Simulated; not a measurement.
**UB3LYP/aug-cc-pVTZ run of OH (SMILES [OH])**

What is the vertical electron affinity of OH at UB3LYP/aug-cc-pVTZ? 

Program for the calculation: unnamed code.

28 further runs of the same task are left out: 28 set aside as unsound or not needed.

**Experimental background.**

The best established values for the free radical concern the A ²Σ⁺–X ²Π transition. Comb-referenced laser-induced fluorescence on a cold molecular beam puts the v = 0 origin of A at 971954529.2 MHz for ¹⁶OH and at 973940524.8 MHz for ¹⁶OD, the latter with errors of 0.021 and 0.062 MHz [1]. These are origins of an effective Hamiltonian written in N². The stretch is softer in A than in X, so zero-point energy lowers the origin by roughly 280 cm⁻¹ in OH and 200 cm⁻¹ in OD relative to the difference between the potential minima.

For OD, a fit to earlier term values gives 32528.873 cm⁻¹, counted from the lowest X level [2]. This is about 42 cm⁻¹ above the beam value because the zero of energy differs.

The rotational constants of A (v = 0) are 508601.5809 ± 0.0053 MHz for OH and 271124.841 ± 0.013 MHz for OD [1]. For X (v = 0), a global fit from earlier work gives 555661.4693 and 296158.6891 MHz [1], while another set based on earlier data has 18.5504 and 9.8831 cm⁻¹ [2]. The two OH values differ by about 0.016 cm⁻¹, probably through the form of the Hamiltonian. The spin-orbit constant of X in OH, also from earlier data, is −139.0746 cm⁻¹ [2].

Hyperfine constants of A (v = 0) come from fits that join the beam lines to earlier splittings. For the proton, b_F is 772.077 ± 0.026 MHz and c is 161.732 ± 0.068 MHz; for the deuteron they are 118.468 ± 0.020 and 24.863 ± 0.056 MHz, with eQq₀ = 0.277 ± 0.026 MHz [1]. The ratios of H to D, near 6.5, are those expected from the nuclear moments.

The D ²Σ⁻ state was measured by vacuum-ultraviolet Fourier-transform absorption in discharges through water vapour and helium. Counted from the lowest X level, its v = 0 and v = 1 origins are 81798.3457 ± 0.0084 and 84361.745 ± 0.033 cm⁻¹ in OH, and 81904.8700 ± 0.0092 and 83813.5024 ± 0.0059 cm⁻¹ in OD [2]. The vibrational intervals are thus 2563.40 and 1908.63 cm⁻¹. In OD, B is 8.22893 ± 0.00045 cm⁻¹ for v = 0 and 8.0568 ± 0.0059 cm⁻¹ for v = 1 [2].

Matrix values are less direct. The OH stretch lies at 3548.5 cm⁻¹ in irradiated, carbon-doped solid argon at 10 K [4]. A harmonic frequency for the free radical should be roughly 190 cm⁻¹ higher, mostly through anharmonicity, with some 20 cm⁻¹ due to the matrix. In solid neon at 7 K, OH from photolysed trace water shows sharp lines at 308 and 283 nm [3], which match the 0–0 and 1–0 bands of A–X.

The most doubtful value for structural comparison is B = 15.201 ± 0.014 cm⁻¹ for D (v = 0) in OH, a locally perturbed level fitted with higher-order terms [2]. It is about two per cent below what mass scaling from OD gives.

Sources

[1] "Precision spectra of $A\, ^2\Sigma^+,v'=0 \leftarrow X\, ^2\Pi_{3/2},v''=0,J''=3/2$ transitions in $^{16}$OH and $^{16}$OD" (2018, arXiv:1805.10194)
[2] "High-resolution one-photon absorption spectroscopy of the $D\,{}^2\Sigma^- \leftarrow X\,{}^2\Pi$ system of radical OH and OD" (2017, arXiv:1709.02509)
[3] "Can neutral and ionized PAHs be carriers of the UV extinction bump and the diffuse interstellar bands?" (2011, arXiv:1108.2972)
[4] "Laboratory experiments on the low temperature formation of carbonaceous grains in the ISM" (2017, arXiv:1710.08445)

This is context; the session makes no direct comparison.

## (1) Starting point

The species is OH (2 atoms), meant as a doublet with charge 0. As SMILES, `[OH]`. The coordinates come from a PBE0-D4/def2-TZVP relaxation.

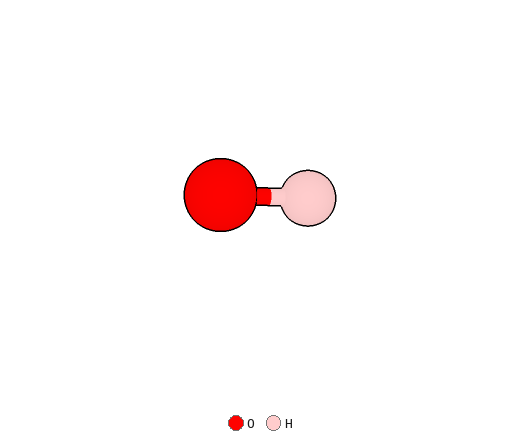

The structure, seen from a chosen angle (oxygen red, hydrogen pink).

## (2) The energy at UB3LYP/aug-cc-pVTZ

job.yaml reads:

```yaml
basis:
  gaussian: {orbitals: aug-cc-pVTZ}
crystal:
  periodic: [false, false, false]
  atoms:
    - {symbol: O, position_ang: [0.415880, -0.133150, 0.214550]}
    - {symbol: H, position_ang: [-0.415880, 0.133150, -0.214550]}
hamiltonian: {xc: {name: B3LYP}}
accuracy: high
output: {orbitals: {seedname: orbitals}}
magnetization: {spin_polarized: true, initial_magnetization: 1}
```

On the command line:

```
dft run job.yaml --threads 1 --pin off --max-ram 3480MiB --events-out events.jsonl --progress --plain --runs-dir runs
```

Standard output:

```text
Warning: RAYON_NUM_THREADS=1 ignored (pool sized by the plan → 1); use --threads N
Functional definition: B3LYP
  name "B3LYP"
  parameter a0 = 0.2
  parameter ax = 0.72
  parameter ac = 0.81
  exchange = (1 - a0 - ax)*slater_x + ax*b88_x + a0*exact_x
  correlation = (1 - ac)*vwn_rpa_c + ac*lyp_c
899 factors; integrals over basis functions are off by at most 3.0e-9 eV
mean field evaluation 1: about -2060.3637 eV, gradient 2.1e1 eV
mean field evaluation 2: about -2059.0212 eV, gradient 2.9e1 eV
mean field evaluation 4: about -2061.7679 eV, gradient 9.8e-2 eV
mean field evaluation 8: about -2061.7685 eV, gradient 3.6e-4 eV
mean field evaluation 16: about -2061.7685 eV, gradient 3.3e-8 eV
mean field -2061.76846006 eV, -75.7685933904 hartree, gradient 3.3e-8 eV, S^2 0.752647; 0 other end points of the search recorded, 0 dependent functions left out
reference -2061.76848775 eV, -75.7685944079 hartree; 5, 4 occupied and 64, 65 virtual orbitals, 899 factors
Total energy: -2061.76848775 eV, -75.7685944079 hartree
```

Run time: 1.6 s. Hardware: 1 thread of Arm Neoverse V2, shared host; peak memory 0.12 GiB.

## (3) The singlet anion

run.yaml reads:

```yaml
crystal:
  periodic: [false, false, false]
  atoms:
    - {symbol: O, position_ang: [0.415880, -0.133150, 0.214550]}
    - {symbol: H, position_ang: [-0.415880, 0.133150, -0.214550]}
basis:
  gaussian:
    orbitals: aug-cc-pVTZ
total_charge: -1
hamiltonian:
  xc: {name: B3LYP}
accuracy: high
output: {orbitals: {seedname: orbitals}}
```

On the command line:

```
dft run run.yaml --threads 1 --pin off --max-ram 3480MiB --events-out events.jsonl --progress --plain --runs-dir runs
```

Standard output, cut to the lines that bear on the results:

```text
Warning: RAYON_NUM_THREADS=1 ignored (pool sized by the plan → 1); use --threads N
[... 7 set-up lines as earlier in the session ...]
899 factors; integrals over basis functions are off by at most 3.0e-9 eV
mean field evaluation 1: about -2027.1072 eV, gradient 1.0e2 eV
mean field evaluation 2: about -2003.7172 eV, gradient 2.0e2 eV
mean field evaluation 4: about -2062.0105 eV, gradient 2.7e1 eV
mean field evaluation 8: about -2063.6086 eV, gradient 1.3e-1 eV
mean field evaluation 16: about -2063.6087 eV, gradient 6.9e-6 eV
mean field evaluation 32: about -2051.2550 eV, gradient 2.3e-3 eV
mean field -2063.60867016 eV, -75.8362198640 hartree, gradient 3.5e-9 eV, S^2 0.000000; 2 other end points of the search recorded, 0 dependent functions left out
reference -2063.60869486 eV, -75.8362207719 hartree; 5, 5 occupied and 64, 64 virtual orbitals, 899 factors
Total energy: -2063.60869486 eV, -75.8362207719 hartree
```

Wall time 1.6 s (1 thread of Arm Neoverse V2, shared host); peak memory 0.11 GiB.

## (4) Summary of results

At UB3LYP/aug-cc-pVTZ:

| quantity | value |
| --- | --- |
| doublet OH: total energy | -75.76859 Eh |
| doublet OH: HOMO energy (highest over α and β) | -9.01 eV |
| doublet OH: LUMO energy (lowest over α and β) | -5.04 eV |
| doublet OH: ⟨S²⟩ | 0.753 |
| singlet anion: total energy | -75.83622 Eh |
| singlet anion: HOMO energy | 0.99 eV |
| singlet anion: LUMO energy | 3.84 eV |
| singlet anion: HOMO–LUMO gap (to an unbound level, set by the basis) | 2.85 eV |
| vertical electron affinity (to the singlet anion) | 1.840 eV |

**Reading.** At fixed nuclei the extra electron is bound by 1.84 eV (42 kcal/mol). The HOMO (singlet anion) lies at positive energy, 0.99 eV; only total energies tell whether the electron is bound.
